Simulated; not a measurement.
# C4H9F2In: single points with varied inputs

Aim: run C4H9F2In under a spread of inputs, and see what each costs and gives.

Program: an electronic-structure code, Gaussian basis. Level of theory: the settings change from run to run. These are calculated values, not measurements.

1 further run of the same task is left out (it didn't finish). Runs told in other sessions of the task aren't counted.

## 1. The molecule

The geometry comes from an earlier relaxation with PBE0-D4 in a triple-zeta def2 set; it is a stationary point, not always the lowest conformer. In takes a core potential in def2 sets; no spin-orbit term is included.

SMILES `C[C](C)(C)[In]([F])[F]`, 16 atoms, charge 0, spin multiplicity 1.

Atoms are counted from 1 here; the program's logs count them from 0.

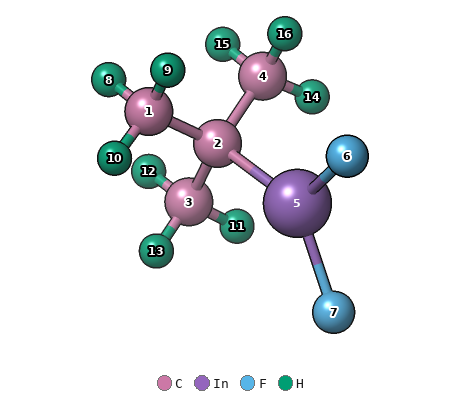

The structure; carbon pink, indium purple, fluorine blue, hydrogen teal; atoms are numbered from 1 in the order of the file.

## 2. PBE/def2-TZVPD

Options: a grid of angular degree 11.

in.yaml

```yaml
crystal:
  periodic: [false, false, false]
  atoms:
    - {symbol: C, position_ang: [0.480460, 0.592198, 1.356743]}
    - {symbol: C, position_ang: [0.024632, -0.085499, 0.072083]}
    - {symbol: C, position_ang: [1.077761, -1.062559, -0.426205]}
    - {symbol: C, position_ang: [-1.306537, -0.791491, 0.290768]}
    - {symbol: In, position_ang: [-0.280165, 1.458641, -1.429784]}
    - {symbol: F, position_ang: [-1.471796, 2.995237, -1.254377]}
    - {symbol: F, position_ang: [0.550372, 1.603501, -3.188578]}
    - {symbol: H, position_ang: [0.611780, -0.172491, 2.134485]}
    - {symbol: H, position_ang: [-0.249666, 1.314378, 1.729359]}
    - {symbol: H, position_ang: [1.440266, 1.102387, 1.242405]}
    - {symbol: H, position_ang: [0.781381, -1.558376, -1.353201]}
    - {symbol: H, position_ang: [1.227409, -1.843498, 0.331751]}
    - {symbol: H, position_ang: [2.044177, -0.582802, -0.596569]}
    - {symbol: H, position_ang: [-1.663545, -1.299318, -0.608868]}
    - {symbol: H, position_ang: [-1.177772, -1.559726, 1.065459]}
    - {symbol: H, position_ang: [-2.088757, -0.110582, 0.634539]}
basis:
  gaussian: {orbitals: def2-TZVPD, final_grid: {core_spheres: 5, valence_spheres: 4, degree: 11}}
hamiltonian: {xc: {name: PBE}}
output: {forces: true}
```

Started as:

```console
$ dft run in.yaml --threads 4 --pin off --events-out ev --progress --plain --max-ram 11315MiB
```

Output (excerpt; [...] marks lines left out):

```text
Functional definition: PBE
  name "PBE"
  cite "Perdew, Burke & Ernzerhof, Phys. Rev. Lett. 77, 3865 (1996) doi:10.1103/PhysRevLett.77.3865"
  parent pbe
[...]
1980 factors; their error is unknown
[...]
mean field -14897.51282618 eV, -547.4734984653 hartree, gradient 2.0e-5 eV, S^2 0.000000; 0 other end points of the search recorded, 0 dependent functions left out
[...]
reference -14897.51289447 eV, -547.4735009750 hartree; 36, 36 occupied and 329, 329 virtual orbitals, 1980 factors
Total energy: -14897.51289447 eV, -547.4735009750 hartree
Atom 0 at     0.480460     0.592198     1.356743 Å, force    -0.047919    -0.001960    -0.298949 eV/Å
Atom 1 at     0.024632    -0.085499     0.072083 Å, force    -0.093065    -0.056075     0.140936 eV/Å
Atom 2 at     1.077761    -1.062559    -0.426205 Å, force    -0.068996     0.317253    -0.111093 eV/Å
Atom 3 at    -1.306537    -0.791491     0.290768 Å, force     0.117137     0.187074    -0.156921 eV/Å
Atom 4 at    -0.280165     1.458641    -1.429784 Å, force     0.020111    -0.160338     0.181622 eV/Å
Atom 5 at    -1.471796     2.995237    -1.254377 Å, force    -0.300879     0.365330     0.049341 eV/Å
Atom 6 at     0.550372     1.603501    -3.188578 Å, force     0.263208     0.001938    -0.466055 eV/Å
Atom 7 at     0.611780    -0.172491     2.134485 Å, force     0.082373    -0.271074     0.228823 eV/Å
Atom 8 at    -0.249666     1.314378     1.729359 Å, force    -0.132257     0.224084     0.198933 eV/Å
Atom 9 at     1.440266     1.102387     1.242405 Å, force     0.206344     0.139709     0.040466 eV/Å
Atom 10 at     0.781381    -1.558376    -1.353201 Å, force    -0.102133    -0.273901    -0.170665 eV/Å
Atom 11 at     1.227409    -1.843498     0.331751 Å, force     0.017341    -0.200977     0.187229 eV/Å
Atom 12 at     2.044177    -0.582802    -0.596569 Å, force     0.308420     0.035356     0.024287 eV/Å
Atom 13 at    -1.663545    -1.299318    -0.608868 Å, force    -0.106370    -0.116489    -0.173045 eV/Å
Atom 14 at    -1.177772    -1.559726     1.065459 Å, force     0.080181    -0.271870     0.210324 eV/Å
Atom 15 at    -2.088757    -0.110582     0.634539 Å, force    -0.243495     0.081941     0.114766 eV/Å
Dipole moment:     0.166011    -0.803898     0.764048 e Å
```

Run time: 8 s. Hardware: 4 threads of AMD EPYC 7R43, shared host; peak memory 1.7 GiB.

Largest force 0.535 eV/Å, dipole 5.39 D.

## 3. B3LYP5/ANO-RCC-VTZP

Options: relativity set to none.

in.yaml: that of step 2 with these lines changed.

```diff
@@ -20,4 +20,4 @@
 basis:
-  gaussian: {orbitals: def2-TZVPD, final_grid: {core_spheres: 5, valence_spheres: 4, degree: 11}}
-hamiltonian: {xc: {name: PBE}}
+  gaussian: {orbitals: ANO-RCC-VTZP}
+hamiltonian: {xc: {name: B3LYP5}, pseudopotentials: {relativity: none}}
 output: {forces: true}
```

The command is unchanged.

Output (excerpt; [...] marks lines left out):

```text
Functional definition: B3LYP5
  name "B3LYP5"
  cite "Stephens, Devlin, Chabalowski & Frisch, J. Phys. Chem. 98, 11623 (1994) doi:10.1021/j100096a001"
  cite "Becke, Phys. Rev. A 38, 3098 (1988) doi:10.1103/PhysRevA.38.3098"
  cite "Lee, Yang & Parr, Phys. Rev. B 37, 785 (1988) doi:10.1103/PhysRevB.37.785"
  cite "Vosko, Wilk & Nusair, Can. J. Phys. 58, 1200 (1980) doi:10.1139/p80-159"
[...]
2548 factors; their error is unknown
[...]
mean field -161877.91705834 eV, -5948.9037271009 hartree, gradient 3.3e-5 eV, S^2 0.000000; 0 other end points of the search recorded, 0 dependent functions left out
[...]
reference -161877.91755292 eV, -5948.9037452765 hartree; 50, 50 occupied and 324, 324 virtual orbitals, 2548 factors
WARN: the results are in doubt because the basis set is contracted for relativity, which is off
Total energy: -161877.91755292 eV, -5948.9037452765 hartree
[...]
Atom 6 at     0.550372     1.603501    -3.188578 Å, force     0.090276    -0.079736    -0.096372 eV/Å
Atom 7 at     0.611780    -0.172491     2.134485 Å, force     0.054214     0.120952     0.114331 eV/Å
Atom 8 at    -0.249666     1.314378     1.729359 Å, force     0.177176     0.184671    -0.325308 eV/Å
Atom 9 at     1.440266     1.102387     1.242405 Å, force    -0.389693     0.378993    -0.497478 eV/Å
Atom 10 at     0.781381    -1.558376    -1.353201 Å, force    -0.031848     0.322088    -0.117257 eV/Å
Atom 11 at     1.227409    -1.843498     0.331751 Å, force     0.100761    -0.065040    -0.083122 eV/Å
Atom 12 at     2.044177    -0.582802    -0.596569 Å, force    -0.200480     0.231545    -0.229247 eV/Å
Atom 13 at    -1.663545    -1.299318    -0.608868 Å, force     0.010260     0.700919    -0.257138 eV/Å
Atom 14 at    -1.177772    -1.559726     1.065459 Å, force    -0.172720    -0.051302    -0.017959 eV/Å
Atom 15 at    -2.088757    -0.110582     0.634539 Å, force     0.057363     0.108672    -0.449611 eV/Å
Dipole moment:     0.142658    -0.679963     0.643253 e Å
In doubt: the basis set is contracted for relativity, which is off
```

It took 32 s on 4 threads of AMD EPYC 7R43, shared host; peak memory 2.8 GiB.

Largest force 3.395 eV/Å, dipole 4.55 D. The log holds a warning on this run.

## 4. B3LYP/def2-mTZVP

Set apart from the defaults: charge +1, multiplicity 2, atoms shaken by 0.03 Å.

in.yaml

```yaml
crystal:
  periodic: [false, false, false]
  atoms:
    - {symbol: C, position_ang: [0.480212, 0.611494, 1.359650]}
    - {symbol: C, position_ang: [0.022963, -0.116917, 0.052364]}
    - {symbol: C, position_ang: [1.025282, -1.057761, -0.449657]}
    - {symbol: C, position_ang: [-1.323709, -0.835869, 0.308169]}
    - {symbol: In, position_ang: [-0.316936, 1.477682, -1.411613]}
    - {symbol: F, position_ang: [-1.480964, 3.024030, -1.294019]}
    - {symbol: F, position_ang: [0.542628, 1.624204, -3.151618]}
    - {symbol: H, position_ang: [0.615174, -0.174743, 2.160225]}
    - {symbol: H, position_ang: [-0.212397, 1.266443, 1.759370]}
    - {symbol: H, position_ang: [1.399321, 1.094244, 1.254703]}
    - {symbol: H, position_ang: [0.712490, -1.571957, -1.307281]}
    - {symbol: H, position_ang: [1.230089, -1.846854, 0.323335]}
    - {symbol: H, position_ang: [2.091768, -0.527359, -0.604088]}
    - {symbol: H, position_ang: [-1.646852, -1.307521, -0.642438]}
    - {symbol: H, position_ang: [-1.157901, -1.575593, 1.104348]}
    - {symbol: H, position_ang: [-2.055835, -0.156415, 0.620866]}
basis:
  gaussian: {orbitals: def2-mTZVP}
total_charge: 1
magnetization: {spin_polarized: true, initial_magnetization: 1}
hamiltonian: {xc: {name: B3LYP}}
output: {forces: true}
```

The command is unchanged.

Output (excerpt; [...] marks lines left out):

```text
Functional definition: B3LYP
  name "B3LYP"
  cite "Stephens, Devlin, Chabalowski & Frisch, J. Phys. Chem. 98, 11623 (1994) doi:10.1021/j100096a001"
  cite "Becke, Phys. Rev. A 38, 3098 (1988) doi:10.1103/PhysRevA.38.3098"
  cite "Lee, Yang & Parr, Phys. Rev. B 37, 785 (1988) doi:10.1103/PhysRevB.37.785"
  cite "Vosko, Wilk & Nusair, Can. J. Phys. 58, 1200 (1980) doi:10.1139/p80-159"
[...]
1758 factors; integrals over basis functions are off by at most 9.7e-4 eV
[...]
mean field -14899.46883670 eV, -547.5453805262 hartree, gradient 2.9e-5 eV, S^2 0.755533; 0 other end points of the search recorded, 0 dependent functions left out
[...]
reference -14899.46915411 eV, -547.5453921908 hartree; 36, 35 occupied and 141, 142 virtual orbitals, 1758 factors
Total energy: -14899.46915411 eV, -547.5453921908 hartree
[...]
Atom 6 at     0.542628     1.624204    -3.151618 Å, force     0.194034    -0.411978     0.177083 eV/Å
Atom 7 at     0.615174    -0.174743     2.160225 Å, force    -0.077917     0.347713    -0.868193 eV/Å
Atom 8 at    -0.212397     1.266443     1.759370 Å, force    -1.589636     1.440936     0.653356 eV/Å
Atom 9 at     1.399321     1.094244     1.254703 Å, force     1.618662     0.782726    -0.120671 eV/Å
Atom 10 at     0.712490    -1.571957    -1.307281 Å, force    -0.190385    -0.795306    -1.405293 eV/Å
Atom 11 at     1.230089    -1.846854     0.323335 Å, force    -0.207282     0.557193    -0.264533 eV/Å
Atom 12 at     2.091768    -0.527359    -0.604088 Å, force    -2.176354    -1.350534     0.111514 eV/Å
Atom 13 at    -1.646852    -1.307521    -0.642438 Å, force    -0.113194    -0.221247     0.805726 eV/Å
Atom 14 at    -1.157901    -1.575593     1.104348 Å, force     0.029407    -0.003712    -0.280376 eV/Å
Atom 15 at    -2.055835    -0.156415     0.620866 Å, force    -1.295017     0.841264     0.621107 eV/Å
Dipole moment:     0.292392    -1.374684     1.319518 e Å
```

It took 7 s on 4 threads of AMD EPYC 7R43, shared host; peak memory 0.81 GiB.

Largest force 5.009 eV/Å, ⟨S²⟩ 0.756.

## 5. SPW92/def2-TZVPP

Set apart from the defaults: multiplicity 3, relativity set to scalar.

in.yaml

```yaml
crystal:
  periodic: [false, false, false]
  atoms:
    - {symbol: C, position_ang: [0.480460, 0.592198, 1.356743]}
    - {symbol: C, position_ang: [0.024632, -0.085499, 0.072083]}
    - {symbol: C, position_ang: [1.077761, -1.062559, -0.426205]}
    - {symbol: C, position_ang: [-1.306537, -0.791491, 0.290768]}
    - {symbol: In, position_ang: [-0.280165, 1.458641, -1.429784]}
    - {symbol: F, position_ang: [-1.471796, 2.995237, -1.254377]}
    - {symbol: F, position_ang: [0.550372, 1.603501, -3.188578]}
    - {symbol: H, position_ang: [0.611780, -0.172491, 2.134485]}
    - {symbol: H, position_ang: [-0.249666, 1.314378, 1.729359]}
    - {symbol: H, position_ang: [1.440266, 1.102387, 1.242405]}
    - {symbol: H, position_ang: [0.781381, -1.558376, -1.353201]}
    - {symbol: H, position_ang: [1.227409, -1.843498, 0.331751]}
    - {symbol: H, position_ang: [2.044177, -0.582802, -0.596569]}
    - {symbol: H, position_ang: [-1.663545, -1.299318, -0.608868]}
    - {symbol: H, position_ang: [-1.177772, -1.559726, 1.065459]}
    - {symbol: H, position_ang: [-2.088757, -0.110582, 0.634539]}
basis:
  gaussian: {orbitals: def2-TZVPP}
magnetization: {spin_polarized: true, initial_magnetization: 2}
hamiltonian: {xc: {name: SPW92}, pseudopotentials: {relativity: scalar}}
output: {forces: true}
```

Launched as before.

Output (excerpt; [...] marks lines left out):

```text
Functional definition: SPW92
  name "SPW92"
  cite "Dirac, Proc. Camb. Phil. Soc. 26, 376 (1930) doi:10.1017/S0305004100016108"
  cite "Slater, Phys. Rev. 81, 385 (1951) doi:10.1103/PhysRev.81.385"
  cite "Perdew & Wang, Phys. Rev. B 45, 13244 (1992) doi:10.1103/PhysRevB.45.13244"
[...]
1951 factors; their error is unknown
[...]
mean field -14826.53996254 eV, -544.8652938338 hartree, gradient 3.5e-5 eV, S^2 2.002079; 4 other end points of the search recorded, 0 dependent functions left out
[...]
reference -14826.54003059 eV, -544.8652963345 hartree; 37, 35 occupied and 325, 327 virtual orbitals, 1951 factors
Total energy: -14826.54003059 eV, -544.8652963345 hartree
Relativity: scalar
Atom 0 at     0.480460     0.592198     1.356743 Å, force    -0.329878     0.326963    -1.322859 eV/Å
Atom 1 at     0.024632    -0.085499     0.072083 Å, force     0.766647    -4.190563     4.159190 eV/Å
[...]
Atom 6 at     0.550372     1.603501    -3.188578 Å, force     0.636284    -0.306823    -0.785905 eV/Å
Atom 7 at     0.611780    -0.172491     2.134485 Å, force     0.010003    -0.262600     0.129758 eV/Å
Atom 8 at    -0.249666     1.314378     1.729359 Å, force    -0.265289     0.234930     0.130863 eV/Å
Atom 9 at     1.440266     1.102387     1.242405 Å, force     0.330385     0.166503    -0.048455 eV/Å
Atom 10 at     0.781381    -1.558376    -1.353201 Å, force    -0.127620    -0.183211    -0.308320 eV/Å
Atom 11 at     1.227409    -1.843498     0.331751 Å, force    -0.021542    -0.163089     0.247108 eV/Å
Atom 12 at     2.044177    -0.582802    -0.596569 Å, force     0.334720     0.175166    -0.031367 eV/Å
Atom 13 at    -1.663545    -1.299318    -0.608868 Å, force    -0.110925    -0.172771    -0.310809 eV/Å
Atom 14 at    -1.177772    -1.559726     1.065459 Å, force     0.130226    -0.169185     0.199818 eV/Å
Atom 15 at    -2.088757    -0.110582     0.634539 Å, force    -0.259733     0.237910     0.132432 eV/Å
Dipole moment:     0.218802    -1.114829     1.083322 e Å
```

Run time: 12 s. Hardware: 4 threads of AMD EPYC 7R43, shared host; peak memory 1 GiB.

Largest force 5.954 eV/Å, dipole 7.54 D, ⟨S²⟩ 2.002.

## 6. BHLYP/def2-mTZVPP

Set apart from the defaults: atoms shaken by 0.03 Å, the search for lower states set to off.

in.yaml

```yaml
crystal:
  periodic: [false, false, false]
  atoms:
    - {symbol: C, position_ang: [0.483379, 0.620932, 1.341422]}
    - {symbol: C, position_ang: [0.029615, -0.094854, 0.071598]}
    - {symbol: C, position_ang: [1.101702, -1.039004, -0.419332]}
    - {symbol: C, position_ang: [-1.254131, -0.763920, 0.280236]}
    - {symbol: In, position_ang: [-0.333040, 1.445420, -1.476735]}
    - {symbol: F, position_ang: [-1.484257, 2.986916, -1.249898]}
    - {symbol: F, position_ang: [0.517961, 1.624840, -3.206165]}
    - {symbol: H, position_ang: [0.561198, -0.121195, 2.124641]}
    - {symbol: H, position_ang: [-0.265750, 1.265415, 1.739701]}
    - {symbol: H, position_ang: [1.483306, 1.125250, 1.230944]}
    - {symbol: H, position_ang: [0.769654, -1.533660, -1.388773]}
    - {symbol: H, position_ang: [1.186678, -1.817490, 0.344664]}
    - {symbol: H, position_ang: [2.046545, -0.591471, -0.580528]}
    - {symbol: H, position_ang: [-1.707519, -1.299530, -0.621839]}
    - {symbol: H, position_ang: [-1.175434, -1.526120, 1.046748]}
    - {symbol: H, position_ang: [-2.068115, -0.136875, 0.647059]}
basis:
  gaussian: {orbitals: def2-mTZVPP}
hamiltonian: {xc: {name: BHLYP}}
scf: {lower_state_search: off}
output: {forces: true}
```

Launched as before.

Output (excerpt; [...] marks lines left out):

```text
Functional definition: BHLYP
  name "BHLYP"
  cite "Becke, J. Chem. Phys. 98, 1372 (1993) doi:10.1063/1.464304"
  cite "Becke, Phys. Rev. A 38, 3098 (1988) doi:10.1103/PhysRevA.38.3098"
  cite "Lee, Yang & Parr, Phys. Rev. B 37, 785 (1988) doi:10.1103/PhysRevB.37.785"
[...]
1991 factors; integrals over basis functions are off by at most 1.1e-3 eV
[...]
mean field -14900.68498702 eV, -547.5900732258 hartree, gradient 3.1e-6 eV, S^2 0.000000; 0 other end points of the search recorded, 0 dependent functions left out
[...]
reference -14900.68521787 eV, -547.5900817095 hartree; 36, 36 occupied and 169, 169 virtual orbitals, 1991 factors
Total energy: -14900.68521787 eV, -547.5900817095 hartree
Atom 0 at     0.483379     0.620932     1.341422 Å, force     1.033260    -0.273355    -0.212847 eV/Å
[...]
Atom 8 at    -0.265750     1.265415     1.739701 Å, force    -0.303085     0.917066    -0.100038 eV/Å
Atom 9 at     1.483306     1.125250     1.230944 Å, force    -1.276064    -0.433116     0.191914 eV/Å
Atom 10 at     0.769654    -1.533660    -1.388773 Å, force     0.614165     0.531144     1.348050 eV/Å
Atom 11 at     1.186678    -1.817490     0.344664 Å, force     0.266164    -0.052291    -0.239433 eV/Å
Atom 12 at     2.046545    -0.591471    -0.580528 Å, force     0.796559     0.457365    -0.072001 eV/Å
Atom 13 at    -1.707519    -1.299530    -0.621839 Å, force     0.970959     0.757288     1.089744 eV/Å
Atom 14 at    -1.175434    -1.526120     1.046748 Å, force     0.254762    -0.339158     0.163046 eV/Å
Atom 15 at    -2.068115    -0.136875     0.647059 Å, force     0.329025     0.299773    -0.124306 eV/Å
Dipole moment:     0.126994    -0.849316     0.771314 e Å
Checks for a lower state left out: stability, starts, cluster_reference, orbital_swaps, neighbouring_geometries, increment
```

Wall time 4.1 s (4 threads of AMD EPYC 7R43, shared host); peak memory 0.71 GiB.

Largest force 3.303 eV/Å, dipole 5.54 D.

## 7. wB97/def2-mTZVP

This run has high accuracy, the search for lower states set to full.

in.yaml

```yaml
crystal:
  periodic: [false, false, false]
  atoms:
    - {symbol: C, position_ang: [0.480460, 0.592198, 1.356743]}
    - {symbol: C, position_ang: [0.024632, -0.085499, 0.072083]}
    - {symbol: C, position_ang: [1.077761, -1.062559, -0.426205]}
    - {symbol: C, position_ang: [-1.306537, -0.791491, 0.290768]}
    - {symbol: In, position_ang: [-0.280165, 1.458641, -1.429784]}
    - {symbol: F, position_ang: [-1.471796, 2.995237, -1.254377]}
    - {symbol: F, position_ang: [0.550372, 1.603501, -3.188578]}
    - {symbol: H, position_ang: [0.611780, -0.172491, 2.134485]}
    - {symbol: H, position_ang: [-0.249666, 1.314378, 1.729359]}
    - {symbol: H, position_ang: [1.440266, 1.102387, 1.242405]}
    - {symbol: H, position_ang: [0.781381, -1.558376, -1.353201]}
    - {symbol: H, position_ang: [1.227409, -1.843498, 0.331751]}
    - {symbol: H, position_ang: [2.044177, -0.582802, -0.596569]}
    - {symbol: H, position_ang: [-1.663545, -1.299318, -0.608868]}
    - {symbol: H, position_ang: [-1.177772, -1.559726, 1.065459]}
    - {symbol: H, position_ang: [-2.088757, -0.110582, 0.634539]}
basis:
  gaussian: {orbitals: def2-mTZVP}
hamiltonian: {xc: {name: wB97}}
accuracy: high
scf: {lower_state_search: full}
output: {forces: true}
```

The command is unchanged.

Output (excerpt; [...] marks lines left out):

```text
Functional definition: wB97
  name "wB97"
  cite "Chai & Head-Gordon, J. Chem. Phys. 128, 084106 (2008) doi:10.1063/1.2834918"
  cite "Becke, J. Chem. Phys. 107, 8554 (1997) doi:10.1063/1.475007"
[...]
  # The coefficients of nought are those of the uniform gas.
[...]
      + integral(e_c_pw_opposite_spin*poly(b97_u_opposite, 1, cos1, cos2, cos3, cos4))
3834 factors; integrals over basis functions are off by at most 1.9e-8 eV
961 factors; integrals over basis functions are off by at most 5.3e-9 eV
[...]
mean field -14907.28634502 eV, -547.8326686580 hartree, gradient 8.0e-9 eV, S^2 0.000000; 0 other end points of the search recorded, 0 dependent functions left out
[...]
reference -14907.28634305 eV, -547.8326685856 hartree; 36, 36 occupied and 141, 141 virtual orbitals, 3834 factors
Total energy: -14907.28634305 eV, -547.8326685856 hartree
[...]
Atom 6 at     0.550372     1.603501    -3.188578 Å, force     0.165389     0.011427    -0.328939 eV/Å
Atom 7 at     0.611780    -0.172491     2.134485 Å, force     0.004616     0.008861     0.018461 eV/Å
Atom 8 at    -0.249666     1.314378     1.729359 Å, force    -0.021412     0.026688     0.013486 eV/Å
Atom 9 at     1.440266     1.102387     1.242405 Å, force     0.028145     0.019746     0.002085 eV/Å
Atom 10 at     0.781381    -1.558376    -1.353201 Å, force    -0.008180    -0.018998    -0.030975 eV/Å
Atom 11 at     1.227409    -1.843498     0.331751 Å, force     0.013178    -0.013745    -0.004233 eV/Å
Atom 12 at     2.044177    -0.582802    -0.596569 Å, force     0.033482     0.012982    -0.005413 eV/Å
Atom 13 at    -1.663545    -1.299318    -0.608868 Å, force    -0.017301    -0.015542    -0.024657 eV/Å
Atom 14 at    -1.177772    -1.559726     1.065459 Å, force    -0.019701    -0.009166     0.004541 eV/Å
Atom 15 at    -2.088757    -0.110582     0.634539 Å, force    -0.028034     0.019658     0.009682 eV/Å
Dipole moment:     0.166761    -0.799513     0.758954 e Å
```

It took 30 s on 4 threads of AMD EPYC 7R43, shared host; peak memory 1.5 GiB.

Largest force 0.550 eV/Å, dipole 5.36 D.

(Part 1 of 2 ends here.)
